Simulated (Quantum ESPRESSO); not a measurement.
# ZrS₂ and HfS₂ side by side

ZrS₂ and HfS₂ in one structure type (P3̄m1), both calculated in Quantum ESPRESSO with the PBE functional. They differ in one element alone, Zr and Hf, which stand in one column of the periodic table. Each panel has its zero at its own valence-band top.

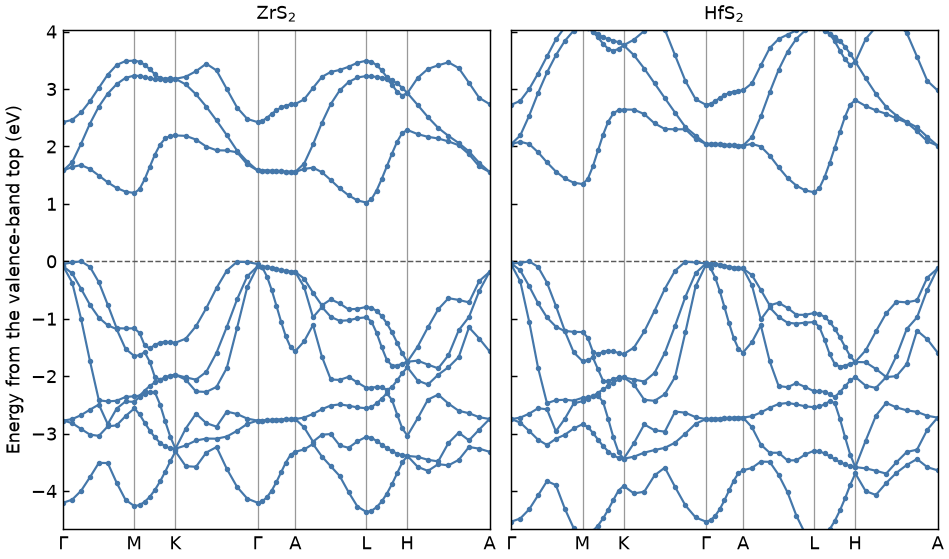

| compound | a (Å) | gap on the path (eV) | kind | valence top | conduction bottom |
| --- | --- | --- | --- | --- | --- |
| ZrS₂ | 3.69 | 1.02 | indirect | between Γ and M (about 25 % of the way from Γ) | L |
| HfS₂ | 3.64 | 1.20 | indirect | between Γ and M (about 25 % of the way from Γ) | L |

From ZrS₂ to HfS₂ the gap rises, from 1.02 to 1.20 eV. Both gaps are indirect on this path. Spin–orbit coupling is left out, which matters most for the heaviest of them.

Wall times in the study that this comes from, which may hold more runs than are used here (Quantum ESPRESSO's pw.x, PBE, 3 atoms), on shared hosts:

| run | formula | k-mesh | cutoff | hardware | wall time |
| --- | --- | --- | --- | --- | --- |
| SCF | ZrS2 | 6×6×4 | 58 Ry | 4 MPI ranks of Arm Neoverse V1 | 9 s |
| bands at fixed density | ZrS2 | – | 58 Ry | 4 MPI ranks of Arm Neoverse V1 | 8.3 s |
| SCF | HfS2 | 6×6×4 | 50 Ry | 4 MPI ranks of Arm Neoverse V2 | 4.8 s |
| bands at fixed density | HfS2 | – | 50 Ry | 4 MPI ranks of Arm Neoverse V2 | 5.1 s |

Each time is that of one step. Some steps read the files of earlier runs, which need not all be listed here.

[This study's Quantum ESPRESSO runs used version 7.5.]
